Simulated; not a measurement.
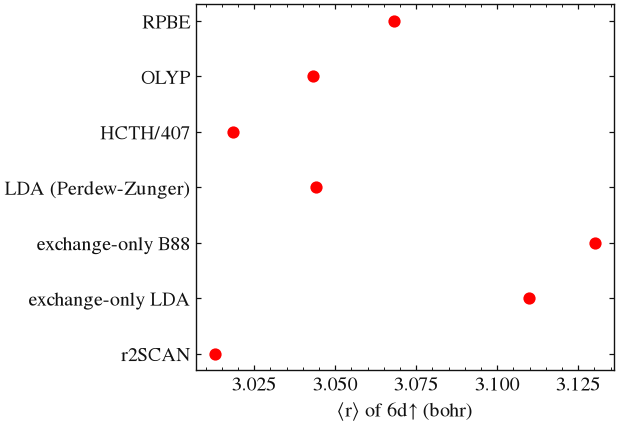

A free Cm atom; electrons: [Rn] 5f7 6d1 7s2 (high spin). All runs are scalar-relativistic, spin-polarised and spherical, computed with the in-house radial solver. The plot shows the mean radius (bohr) of the 6d up orbital by 7 methods.

How much do the methods differ, and in which order?

Answer. The most compact is r2SCAN (3.013) and the most diffuse exchange-only B88 (3.130), a spread of 3.8 %. In order (bohr): r2SCAN (3.013), HCTH/407 (3.019), OLYP (3.043), LDA (Perdew-Zunger) (3.044), RPBE (3.068), exchange-only LDA (3.110), exchange-only B88 (3.130).

Cost: 7 timed runs behind this took 0.27 to 0.4 s of wall time each (median 0.33 s), on one thread (processor not recorded).
